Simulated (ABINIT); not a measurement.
AlPO4 (I-4), treated twice.

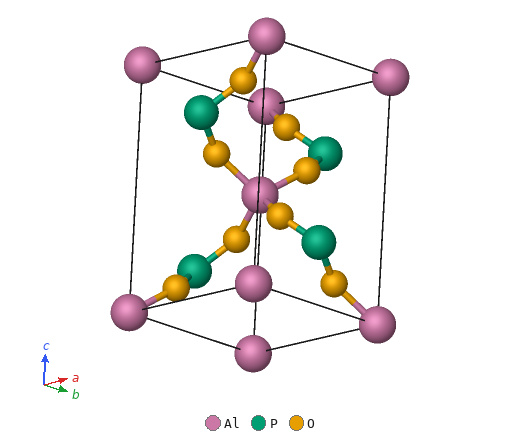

The structure (aluminium pink, phosphorus teal, oxygen orange). Bonds to atoms that aren't drawn are left out. Some periodic images of atoms are drawn too.

It takes space group I-4 (No. 82, tetragonal). Conventional cell: a = 5.021 Å, b = 5.021 Å, c = 7.378 Å, α = 90.00°, β = 90.00°, γ = 90.00°. Nearest to Al lie 4 O at 1.73 Å. Nearest to P lie 4 O at 1.52 Å. Nearest to O lie 1 P at 1.52 Å and 1 Al at 1.73 Å. Farther neighbours and most contacts between anions are not listed.

```
Al P O
1.0
    -2.51036    2.51036    3.68908
     2.51036   -2.51036    3.68908
     2.51036    2.51036   -3.68908
Al P O
1 1 4
Direct
  0.00000 0.00000 0.00000
  0.75000 0.25000 0.50000
  0.96198 0.59811 0.82492
  0.86295 0.03802 0.63613
  0.77319 0.13705 0.17508
  0.40189 0.22681 0.36387
```

The cell and positions are those that the Materials Project relaxed with its own functionals (PBE, PBE+U or r2SCAN), kept fixed.

The first (ABINIT, G0W0 on LDA, norm-conserving files, 4×4×4 mesh, 57 bands, screening to 50.3 eV, Godby-Needs plasmon pole) moved the gap on the mesh from 5.67 eV to 9.00 eV.

What gap does the second give (ABINIT, G0W0 on LDA, norm-conserving files, 4×4×4 mesh, 245 bands, screening to 157 eV, Godby-Needs plasmon pole)?

8.94 eV, that is −0.05 eV from the first. More bands and a higher cutoff deepen the correlation part, unequally for the two edges.

Measured cost of this study's runs, whether or not they are used above (ABINIT, LDA, AlPO4, 6 atoms, cutoff 36 Ha), all on 8 MPI ranks of Arm Neoverse V2, shared host:

| run | k-mesh | bands | screening cutoff | frequencies | wall time |
| --- | --- | --- | --- | --- | --- |
| SCF | 6×6×6 | – | – | – | 39 s |
| states at fixed density | 4×4×4 | 382 | – | – | 4.5 min |
| screening | 4×4×4 | 57 | 1.9 Ha | plasmon pole | 44 s |
| G0W0 self-energy | 4×4×4 | 57 | 1.9 Ha | plasmon pole | 13 s |
| screening | 4×4×4 | 245 | 5.8 Ha | plasmon pole | 8.7 min |
| G0W0 self-energy | 4×4×4 | 245 | 5.8 Ha | plasmon pole | 85 s |

Each time is that of one step. Some steps read the files of earlier runs, which need not all be listed here.

[Paths, hosts, dates, memory and timing lines, banners, echoed tables and standing remarks are left out of the program output.]

[Logs are printed without paths, hosts, clocks, repeated set-up lines and the standing remarks that a program may print on its own settings, such as how far it seeks lower states.]

[Runs of the session that timed out or met a known fault of the program may be left out.]

[Hosts, paths, dates, database ids (printed as entryN), source tags and the programs' standing remarks are cut or masked in the printed files.]

[G0W0 gaps are taken among the corrected bands and points alone; a level outside them can change the order at an edge.]

[Where the unnamed code stands beside ABINIT at settings called matched, ABINIT's density can come from a denser mesh and the files from another edition; pairs whose starting gaps differed by over 0.03 eV were left out, so agreement reads better than it is.]
